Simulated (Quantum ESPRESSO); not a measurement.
# Bands by layer and vacuum level of the (110) face of hcp Be (28-atom slab), part 4 of 8

Wanted: the bands by layer, the work function or ionisation potential, and valence spectra of the (110) face of hcp Be (28-atom slab).

Quantum ESPRESSO 7.5; DFT, PBEsol, plane waves, ultrasoft GBRV pseudopotentials, scalar-relativistic.

So far, work function, upper face (eV): step 4 (planar potential and vacuum level) 4.03.

### 6. Bands by layer

The bands are solved at chosen points on the fixed potential, and their plane-wave coefficients give each state's share by layer.

The input, bands.in:

```
&control
  calculation = 'bands'
  prefix = 'pes'
  outdir = './tmp'
  pseudo_dir = './pp'
  verbosity = 'high'
/
&system
  ibrav = 0
  nat = 28
  ntyp = 1
  ecutwfc = 40.0
  ecutrho = 200.0
  occupations = 'smearing'
  nbnd = 76
  smearing = 'fd'
  degauss = 0.00367
/
&electrons
  conv_thr = 1.7e-07
  mixing_beta = 0.3
  electron_maxstep = 120
  mixing_mode = 'local-TF'
  diago_full_acc = .true.
/
ATOMIC_SPECIES
Be 9.0122 be_pbesol_v1.4.uspp.F.UPF
CELL_PARAMETERS angstrom
 3.584199780 0.000000000 0.000000000
 0.000000000 3.958254040 0.000000000
 0.000000000 0.000000000 28.854449820
ATOMIC_POSITIONS crystal
Be 0.750000000 0.339951140 0.752961180
Be 0.250000000 0.660048860 0.752961180
Be 0.750000000 0.840738460 0.718329230
Be 0.250000000 0.159261540 0.718329230
Be 0.750000000 0.332341740 0.678033790
Be 0.250000000 0.667658260 0.678033790
Be 0.750000000 0.833045210 0.638113310
Be 0.250000000 0.166954790 0.638113310
Be 0.750000000 0.333333330 0.599001190
Be 0.250000000 0.666666670 0.599001190
Be 0.750000000 0.833333330 0.559400720
Be 0.250000000 0.166666670 0.559400720
Be 0.750000000 0.333333330 0.519800240
Be 0.250000000 0.666666670 0.519800240
Be 0.750000000 0.833333330 0.480199760
Be 0.250000000 0.166666670 0.480199760
Be 0.750000000 0.333333330 0.440599280
Be 0.250000000 0.666666670 0.440599280
Be 0.750000000 0.833333330 0.400998810
Be 0.250000000 0.166666670 0.400998810
Be 0.750000000 0.333045210 0.361886690
Be 0.250000000 0.666954790 0.361886690
Be 0.750000000 0.832341740 0.321966210
Be 0.250000000 0.167658260 0.321966210
Be 0.750000000 0.340738460 0.281670770
Be 0.250000000 0.659261540 0.281670770
Be 0.750000000 0.839951140 0.247038820
Be 0.250000000 0.160048860 0.247038820
K_POINTS crystal
36
 0.50000000 0.00000000 0.00000000 1
 0.45000000 0.00000000 0.00000000 1
 0.40000000 0.00000000 0.00000000 1
 0.35000000 0.00000000 0.00000000 1
 0.30000000 0.00000000 0.00000000 1
 0.25000000 0.00000000 0.00000000 1
 ! [... 28 more points ...]
 0.50000000 0.12500000 0.00000000 1
 0.50000000 0.06250000 0.00000000 1
```

Started as:

```sh
$ OMP_NUM_THREADS=1 mpirun -n 4 pw.x -nk 4 -in bands.in > bands.out
```

What it wrote:

```text
[banner, memory and clock lines left out]
Program PWSCF v.7.5 starts

          URL

     Atomic positions and unit cell read from directory:
     ./tmp/pes.save/

     Message from routine setup:
     using ibrav=0 with symmetry is DISCOURAGED, use correct ibrav instead

     G-vector sticks info

     bravais-lattice index     =            0
     lattice parameter (alat)  =       6.7732  a.u.
     unit-cell volume          =    2762.5190 (a.u.)^3
     number of atoms/cell      =           28
     number of atomic types    =            1
     number of electrons       =       112.00
     number of Kohn-Sham states=           76
     kinetic-energy cutoff     =      40.0000  Ry
     charge density cutoff     =     200.0000  Ry
     Exchange-correlation= SLA  PW   PSX  PSC
                           (   1   4  10   8   0   0   0)

     celldm(1)=   6.773156  celldm(2)=   0.000000  celldm(3)=   0.000000
     celldm(4)=   0.000000  celldm(5)=   0.000000  celldm(6)=   0.000000

     crystal axes: (cart. coord. in units of alat)
               a(1) = (   1.000000   0.000000   0.000000 )
               a(2) = (   0.000000   1.104362   0.000000 )
               a(3) = (   0.000000   0.000000   8.050458 )

     reciprocal axes: (cart. coord. in units 2 pi/alat)
               b(1) = (  1.000000  0.000000  0.000000 )
               b(2) = (  0.000000  0.905500  0.000000 )
               b(3) = (  0.000000  0.000000  0.124217 )

     PseudoPot. # 1 for Be read from file:
     ./pp/be_pbesol_v1.4.uspp.F.UPF
     Pseudo is Ultrasoft, Zval =  4.0
     Generated by new atomic code, or converted to UPF format
     Using radial grid of  769 points,  6 beta functions with:
                l(1) =   0
                l(2) =   0
                l(3) =   0
                l(4) =   1
                l(5) =   1
                l(6) =   2
     Q(r) pseudized with 10 coefficients,  rinner =    1.000   1.000   1.000
                                                       1.000   1.000

     atomic species   valence    mass     pseudopotential
     Be                4.00     9.01220     Be( 1.00)

      8 Sym. Ops., with inversion, found ( 6 have fractional translation)

                                    s                        frac. trans.

      isym =  1     identity

 cryst.   s( 1) = (     1          0          0      )
                  (     0          1          0      )
                  (     0          0          1      )

 cart.    s( 1) = (  1.0000000  0.0000000  0.0000000 )
                  (  0.0000000  1.0000000  0.0000000 )
                  (  0.0000000  0.0000000  1.0000000 )

      isym =  2     180 deg rotation - cart. axis [0,0,1]

 cryst.   s( 2) = (    -1          0          0      )
                  (     0         -1          0      )
                  (     0          0          1      )

 cart.    s( 2) = ( -1.0000000  0.0000000  0.0000000 )
                  (  0.0000000 -1.0000000  0.0000000 )
                  (  0.0000000  0.0000000  1.0000000 )

      isym =  3     180 deg rotation - cart. axis [0,1,0]

 cryst.   s( 3) = (    -1          0          0      )    f =(  0.5000000 )
                  (     0          1          0      )       ( -0.5000000 )
                  (     0          0         -1      )       (  0.0000000 )

 cart.    s( 3) = ( -1.0000000  0.0000000  0.0000000 )    f =(  0.5000000 )
                  (  0.0000000  1.0000000  0.0000000 )       ( -0.5521810 )
                  (  0.0000000  0.0000000 -1.0000000 )       (  0.0000000 )

      isym =  4     180 deg rotation - cart. axis [1,0,0]

 cryst.   s( 4) = (     1          0          0      )    f =(  0.5000000 )
                  (     0         -1          0      )       (  0.5000000 )
                  (     0          0         -1      )       (  0.0000000 )

 cart.    s( 4) = (  1.0000000  0.0000000  0.0000000 )    f =(  0.5000000 )
                  (  0.0000000 -1.0000000  0.0000000 )       (  0.5521810 )
                  (  0.0000000  0.0000000 -1.0000000 )       (  0.0000000 )

      isym =  5     inversion

 cryst.   s( 5) = (    -1          0          0      )    f =(  0.0000000 )
                  (     0         -1          0      )       (  0.5000000 )
                  (     0          0         -1      )       (  0.0000000 )

 cart.    s( 5) = ( -1.0000000  0.0000000  0.0000000 )    f =(  0.0000000 )
                  (  0.0000000 -1.0000000  0.0000000 )       (  0.5521810 )
                  (  0.0000000  0.0000000 -1.0000000 )       (  0.0000000 )

      isym =  6     inv. 180 deg rotation - cart. axis [0,0,1]

 cryst.   s( 6) = (     1          0          0      )    f =(  0.0000000 )
                  (     0          1          0      )       ( -0.5000000 )
                  (     0          0         -1      )       (  0.0000000 )

 cart.    s( 6) = (  1.0000000  0.0000000  0.0000000 )    f =(  0.0000000 )
                  (  0.0000000  1.0000000  0.0000000 )       ( -0.5521810 )
                  (  0.0000000  0.0000000 -1.0000000 )       (  0.0000000 )

      isym =  7     inv. 180 deg rotation - cart. axis [0,1,0]

 cryst.   s( 7) = (     1          0          0      )    f =(  0.5000000 )
                  (     0         -1          0      )       (  0.0000000 )
                  (     0          0          1      )       (  0.0000000 )

 cart.    s( 7) = (  1.0000000  0.0000000  0.0000000 )    f =(  0.5000000 )
                  (  0.0000000 -1.0000000  0.0000000 )       (  0.0000000 )
                  (  0.0000000  0.0000000  1.0000000 )       (  0.0000000 )

      isym =  8     inv. 180 deg rotation - cart. axis [1,0,0]

 cryst.   s( 8) = (    -1          0          0      )    f =(  0.5000000 )
                  (     0          1          0      )       (  0.0000000 )
                  (     0          0          1      )       (  0.0000000 )

 cart.    s( 8) = ( -1.0000000  0.0000000  0.0000000 )    f =(  0.5000000 )
                  (  0.0000000  1.0000000  0.0000000 )       (  0.0000000 )
                  (  0.0000000  0.0000000  1.0000000 )       (  0.0000000 )

   Cartesian axes

     site n.     atom                  positions (alat units)
         1        Be     tau(   1) = (   0.7500000   0.3754291   6.0616824  )
         2        Be     tau(   2) = (   0.2500000   0.7289329   6.0616824  )
         3        Be     tau(   3) = (   0.7500000   0.9284796   5.7828793  )
         4        Be     tau(   4) = (   0.2500000   0.1758824   5.7828793  )
         5        Be     tau(   5) = (   0.7500000   0.3670256   5.4584826  )
         6        Be     tau(   6) = (   0.2500000   0.7373364   5.4584826  )
         7        Be     tau(   7) = (   0.7500000   0.9199835   5.1371044  )
[...]
k(   10) = (   0.0500000   0.0000000   0.0000000), wk =   0.0555556
        k(   11) = (   0.0000000   0.0000000   0.0000000), wk =   0.0555556
        k(   12) = (   0.0000000   0.0565938   0.0000000), wk =   0.0555556
        k(   13) = (   0.0000000   0.1131875   0.0000000), wk =   0.0555556
        k(   14) = (   0.0000000   0.1697813   0.0000000), wk =   0.0555556
        k(   15) = (   0.0000000   0.2263750   0.0000000), wk =   0.0555556
        k(   16) = (   0.0000000   0.2829688   0.0000000), wk =   0.0555556
[...]
cryst. coord.
[...]
k(   29) = (   0.5000000   0.5000000   0.0000000), wk =   0.0555556
        k(   30) = (   0.5000000   0.4375000   0.0000000), wk =   0.0555556
        k(   31) = (   0.5000000   0.3750000   0.0000000), wk =   0.0555556
        k(   32) = (   0.5000000   0.3125000   0.0000000), wk =   0.0555556
        k(   33) = (   0.5000000   0.2500000   0.0000000), wk =   0.0555556
        k(   34) = (   0.5000000   0.1875000   0.0000000), wk =   0.0555556
        k(   35) = (   0.5000000   0.1250000   0.0000000), wk =   0.0555556
        k(   36) = (   0.5000000   0.0625000   0.0000000), wk =   0.0555556

     Dense  grid:   131919 G-vectors     FFT dimensions: (  32,  36, 250)

     Smooth grid:    94395 G-vectors     FFT dimensions: (  30,  32, 225)

     Dynamical RAM for                 wfc:      13.69 MB

     Dynamical RAM for     wfc (w. buffer):      13.69 MB

     Dynamical RAM for           str. fact:       2.01 MB

     Dynamical RAM for           local pot:       0.00 MB

     Dynamical RAM for          nlocal pot:      70.59 MB

     Dynamical RAM for                qrad:       1.14 MB

     Dynamical RAM for          rho,v,vnew:      12.63 MB

     Dynamical RAM for           G-vectors:       8.27 MB

     Dynamical RAM for          h,s,v(r/c):       1.06 MB

     Dynamical RAM for          <psi|beta>:       0.45 MB

     Dynamical RAM for                 psi:      27.37 MB

     Dynamical RAM for                hpsi:      27.37 MB

     Dynamical RAM for                spsi:      27.37 MB

     Dynamical RAM for      wfcinit/wfcrot:      27.51 MB

     Dynamical RAM for           addusdens:      75.99 MB

     The potential is recalculated from file :
     ./tmp/pes.save/charge-density

     negative rho (up, down):  1.540E-04 0.000E+00
     Starting wfcs are  140 randomized atomic wfcs

     Band Structure Calculation
     Davidson diagonalization with overlap

     Computing kpt #:     1  of     9 on this pool

     Computing kpt #:     2  of     9 on this pool

     Computing kpt #:     3  of     9 on this pool

     Computing kpt #:     4  of     9 on this pool

     Computing kpt #:     5  of     9 on this pool
     c_bands:  1 eigenvalues not converged

     Computing kpt #:     6  of     9 on this pool

     Computing kpt #:     7  of     9 on this pool

     Computing kpt #:     8  of     9 on this pool

     Computing kpt #:     9  of     9 on this pool

     ethr =  1.52E-10,  avg # of iterations = 44.6

     End of band structure calculation

          k = 0.5000 0.0000 0.0000 ( 11830 PWs)   bands (ev):

   -96.4312 -96.4312 -96.4311 -96.4311 -96.0950 -96.0950 -96.0895 -96.0895
   -96.0880 -96.0880 -96.0874 -96.0874 -96.0839 -96.0839 -96.0834 -96.0834
   -96.0766 -96.0766 -96.0765 -96.0765 -96.0576 -96.0576 -96.0576 -96.0576
   -95.6389 -95.6389 -95.6389 -95.6389  -6.0382  -6.0382  -5.7066  -5.7066
    -5.1745  -5.1745  -4.4700  -4.4700  -3.5714  -3.5714  -2.4648  -2.4648
    -1.2201  -1.2201  -0.5424  -0.5424  -0.1634  -0.1634   0.0709   0.0709
     0.4370   0.4370   1.1746   1.1746   1.2475   1.2475   1.7969   1.7969
     3.3094   3.3094   3.7868   3.7868   4.1339   4.1339   4.2900   4.2900
     4.4345   4.4345   4.4571   4.4571   5.6707   5.6707   7.0196   7.0196
     7.0617   7.0617   7.5026   7.5026

          k = 0.4500 0.0000 0.0000 ( 11856 PWs)   bands (ev):

   -96.4320 -96.4320 -96.4304 -96.4304 -96.0970 -96.0931 -96.0910 -96.0890
   -96.0883 -96.0882 -96.0872 -96.0865 -96.0845 -96.0839 -96.0835 -96.0831
   -96.0770 -96.0769 -96.0762 -96.0760 -96.0580 -96.0579 -96.0573 -96.0572
   -95.6398 -95.6398 -95.6382 -95.6382  -6.4441  -6.1134  -5.5919  -5.5822
    -5.2590  -4.8772  -4.7254  -4.0211  -3.9759  -3.1251  -2.8641  -2.0245
    -1.6082  -0.7949  -0.7234  -0.3885  -0.3344  -0.2922  -0.0226   0.2893
     0.4600   0.5496   0.9304   1.0986   1.2439   1.5386   1.7354   1.8587
[...]
7.2077   7.2199   7.3117   7.8003

          k = 0.4000 0.0000 0.0000 ( 11854 PWs)   bands (ev):

[...]
6.9318   7.4393   7.6038   8.0726

          k = 0.3500 0.0000 0.0000 ( 11860 PWs)   bands (ev):

[...]
6.6911   7.6475   7.9201   8.1421

          k = 0.3000 0.0000 0.0000 ( 11846 PWs)   bands (ev):

[...]
6.6572   7.7410   7.8216   8.2029

          k = 0.2500 0.0000 0.0000 ( 11798 PWs)   bands (ev):

[...]
6.8990   7.4616   7.5392   7.5684

          k = 0.2000 0.0000 0.0000 ( 11790 PWs)   bands (ev):

[...]
6.8481   6.9437   7.0005   7.0463

          k = 0.1500 0.0000 0.0000 ( 11793 PWs)   bands (ev):

[...]
6.6761   6.6870   7.1444   7.2531

          k = 0.1000 0.0000 0.0000 ( 11821 PWs)   bands (ev):

[...]
6.6434   6.7617   7.1613   7.5622

          k = 0.0500 0.0000 0.0000 ( 11827 PWs)   bands (ev):

[...]
6.7801   6.8069   7.0808   7.5864

          k = 0.0000 0.0000 0.0000 ( 11839 PWs)   bands (ev):

[...]
6.8176   6.8725   7.0213   7.6703

          k = 0.0000 0.0566 0.0000 ( 11821 PWs)   bands (ev):

[...]
6.6415   6.8457   6.9070   7.2754

          k = 0.0000 0.1132 0.0000 ( 11801 PWs)   bands (ev):

[...]
6.5043   6.9275   6.9312   7.1751

          k = 0.0000 0.1698 0.0000 ( 11769 PWs)   bands (ev):

[...]
6.4787   6.8722   7.0865   7.1082

          k = 0.0000 0.2264 0.0000 ( 11773 PWs)   bands (ev):

[...]
6.6110   6.6624   7.2563   7.2656

          k = 0.0000 0.2830 0.0000 ( 11803 PWs)   bands (ev):

[...]
6.6755   6.7588   7.4955   7.5582

[...]
k = 0.5000 0.4528 0.0000 ( 11712 PWs)   bands (ev):

[...]
9.8370   9.8370   9.8370   9.8370

          k = 0.5000 0.3962 0.0000 ( 11746 PWs)   bands (ev):

[...]
9.4697   9.4697  10.1190  10.1190

          k = 0.5000 0.3396 0.0000 ( 11782 PWs)   bands (ev):

[...]
9.1911   9.1911   9.2134   9.2134

          k = 0.5000 0.2830 0.0000 ( 11814 PWs)   bands (ev):

[...]
8.0634   8.0634   8.5763   8.5763

          k = 0.5000 0.2264 0.0000 ( 11848 PWs)   bands (ev):

[...]
7.6149   7.6149   8.5600   8.5600

          k = 0.5000 0.1698 0.0000 ( 11872 PWs)   bands (ev):

[...]
7.7754   7.7754   8.0433   8.0433

          k = 0.5000 0.1132 0.0000 ( 11880 PWs)   bands (ev):

[...]
7.4888   7.4888   7.6163   7.6163

          k = 0.5000 0.0566 0.0000 ( 11880 PWs)   bands (ev):

[...]
-96.0880 -96.0880 -96.0874 -96.0874 -96.0840 -96.0840 -96.0836 -96.0836
   -96.0767 -96.0767 -96.0766 -96.0766 -96.0577 -96.0577 -96.0577 -96.0577
   -95.6390 -95.6390 -95.6390 -95.6390  -6.0100  -6.0100  -5.6786  -5.6786
    -5.1468  -5.1468  -4.4431  -4.4431  -3.5460  -3.5460  -2.4426  -2.4426
    -1.2052  -1.2052  -0.6941  -0.6941  -0.3222  -0.3222   0.0601   0.0601
     0.2733   0.2733   0.9577   0.9577   1.2227   1.2227   1.6037   1.6037
     3.4627   3.4627   3.9164   3.9164   4.1685   4.1685   4.4940   4.4940
     4.6353   4.6353   4.6692   4.6692   5.5738   5.5738   7.0394   7.0394
     7.1846   7.1846   7.4516   7.4516

     XML data file, pseudopotentials, collected wavefunctions

                                        0.00s GPU  (     552 calls)
```

Wall time 3.3 min (4 MPI ranks of Arm Neoverse V1, shared host).

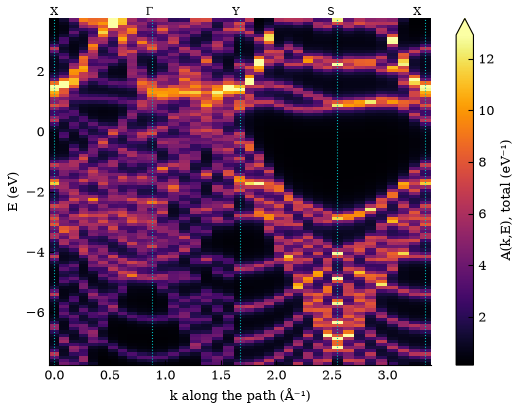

A(k,E), total over k along the path and E. Zero: Fermi level.

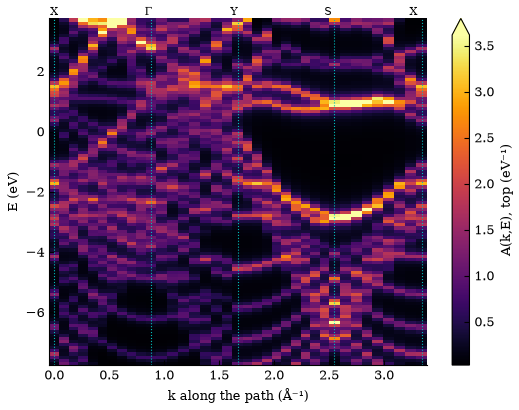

A(k,E), top over k along the path and E. Zero: Fermi level.

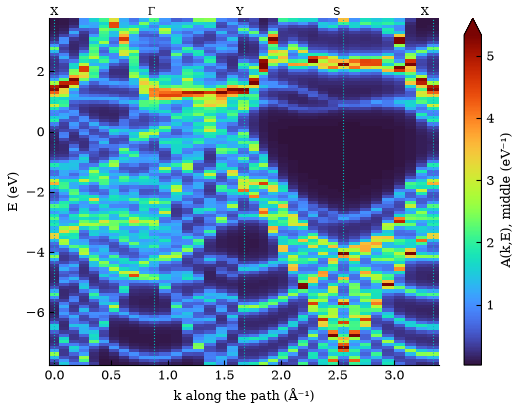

A(k,E), middle over k along the path and E. Zero: Fermi level.

Peaks of A(k,E) at the labelled points: for each region the eleven nearest the zero at most, each over 6 % of that point's highest, and the highest may be left out; weight and spread sum the levels within three half widths or 0.3 eV, so near peaks share levels. Peaks of the spectral function, the first 40 of 126 rows:

| point | weight on | E (eV) | A (1/eV) | weight near the peak | rms spread of levels (eV) |
| --- | --- | --- | --- | --- | --- |
| X | total | -4.14 | 6.712 | 2 | 0 |
| X | total | -3.46 | 7.236 | 2 | 0 |
| X | total | -3.08 | 8.127 | 4 | 0.117 |
| X | total | -2.86 | 8.164 | 4 | 0.117 |
| X | total | -2.48 | 7.31 | 2 | 0 |
| X | total | -1.72 | 11.68 | 4 | 0.036 |
| X | total | -1.12 | 6.873 | 2 | 0 |
| X | total | 0.38 | 6.964 | 2 | 0 |
| X | total | 0.86 | 7.716 | 2 | 0 |
| X | total | 1.52 | 15.32 | 6 | 0.074 |
| X | total | 2.74 | 6.538 | 2 | 0 |
| X | top | -3.46 | 0.652 | 0.14 | 0 |
| X | top | -3.08 | 1.733 | 0.944 | 0.117 |
| X | top | -2.86 | 2.055 | 0.944 | 0.117 |
| X | top | -2.48 | 2.095 | 0.589 | 0 |
| X | top | -1.72 | 3.035 | 1.039 | 0.036 |
| X | top | -1.12 | 1.571 | 0.454 | 0 |
| X | top | 0.38 | 1.499 | 0.431 | 0 |
| X | top | 0.86 | 1.654 | 0.431 | 0 |
| X | top | 1.24 | 2.142 | 1.62 | 0.133 |
| X | top | 1.52 | 3.088 | 1.185 | 0.074 |
| X | top | 2.74 | 1.626 | 0.5 | 0 |
| X | middle | -3.46 | 4.119 | 1.224 | 0 |
| X | middle | -3.08 | 1.934 | 0.996 | 0.115 |
| X | middle | -2.86 | 2.401 | 0.996 | 0.115 |
| X | middle | -2.48 | 2.26 | 0.618 | 0 |
| X | middle | -1.7 | 3.833 | 1.317 | 0.036 |
| X | middle | -1.12 | 1.921 | 0.55 | 0 |
| X | middle | 0.38 | 2.138 | 0.601 | 0 |
| X | middle | 0.86 | 3.04 | 0.809 | 0 |
| X | middle | 1.38 | 5.302 | 2.825 | 0.117 |
| X | middle | 1.5 | 4.967 | 2.825 | 0.117 |
| X | middle | 2.74 | 2.361 | 0.723 | 0 |
| Γ | total | -2.36 | 9.118 | 3 | 0.038 |
| Γ | total | -1.68 | 4.983 | 2 | 0.073 |
| Γ | total | -1.56 | 5.111 | 3 | 0.17 |
| Γ | total | -1.28 | 4.395 | 2 | 0.132 |
| Γ | total | -0.94 | 4.754 | 2 | 0.083 |
| Γ | total | -0.8 | 4.641 | 2 | 0.083 |
| Γ | total | -0.06 | 7.607 | 3 | 0.072 |

States with weight above 0.08 nearest the zero at X of the zone, within the window kept, -8.0 to 3.8 eV (levels that the program groups as degenerate share a row):

| E (eV) | weight, total | weight, top | weight, middle |
| --- | --- | --- | --- |
| -2.49 | 2.00 | 0.59 | 0.62 |
| -1.75 | 2.00 | 0.57 | 0.61 |
| -1.68 | 2.00 | 0.46 | 0.70 |
| -1.13 | 2.00 | 0.45 | 0.55 |
| 0.39 | 2.00 | 0.43 | 0.60 |
| 0.86 | 2.00 | 0.43 | 0.81 |
| 1.21 | 2.00 | 0.43 | 0.61 |
| 1.37 | 2.00 | 0.38 | 1.10 |
| 1.51 | 2.00 | 0.33 | 0.75 |
| 1.53 | 2.00 | 0.48 | 0.36 |

States with weight above 0.08 nearest the zero at Y of the zone, within the window kept, -8.0 to 3.8 eV (levels that the program groups as degenerate share a row):

| E (eV) | weight, total | weight, top | weight, middle |
| --- | --- | --- | --- |
| -1.67 | 2.00 | 0.48 | 0.69 |
| -1.54 | 2.00 | 0.41 | 0.40 |
| -0.92 | 2.00 | 0.57 | 0.63 |
| -0.40 | 2.00 | 0.48 | 0.58 |
| -0.10 | 2.00 | 0.52 | 0.75 |
| 0.76 | 2.00 | 0.49 | 0.66 |
| 0.94 | 2.00 | 0.42 | 0.56 |
| 1.35 | 2.00 | 0.06 | 1.49 |
| 1.39 | 2.00 | 0.43 | 0.59 |
| 1.53 | 2.00 | 0.59 | 0.26 |

States with weight above 0.08 nearest the zero at S of the zone, within the window kept, -8.0 to 3.8 eV (levels that the program groups as degenerate share a row):

| E (eV) | weight, total | weight, top | weight, middle |
| --- | --- | --- | --- |
| -7.18 | 4.00 | 0.25 | 2.52 |
| -6.86 | 4.00 | 0.76 | 0.88 |
| -6.34 | 4.00 | 1.09 | 1.31 |
| -5.69 | 4.00 | 1.03 | 1.54 |
| -4.89 | 4.00 | 0.77 | 1.12 |
| -4.05 | 4.00 | 0.44 | 2.11 |
| -2.85 | 4.00 | 1.64 | 0.38 |
| 0.90 | 4.00 | 1.75 | 0.23 |
| 2.24 | 4.00 | 0.47 | 2.22 |
| 3.68 | 4.00 | 0.87 | 1.12 |

[end of part 4 of 8]

[Logs are printed without paths, hosts, clocks, repeated set-up lines and the standing remarks that a program may print on its own settings, such as how far it seeks lower states.]

[Hosts, paths, dates, database ids (printed as entryN), source tags and the programs' standing remarks are cut or masked in the printed files.]

[Maps of the electrostatic potential energy from the unnamed code leave out the sawtooth potential of an applied field or a dipole correction, so their vacuum need not be flat; work functions include it.]
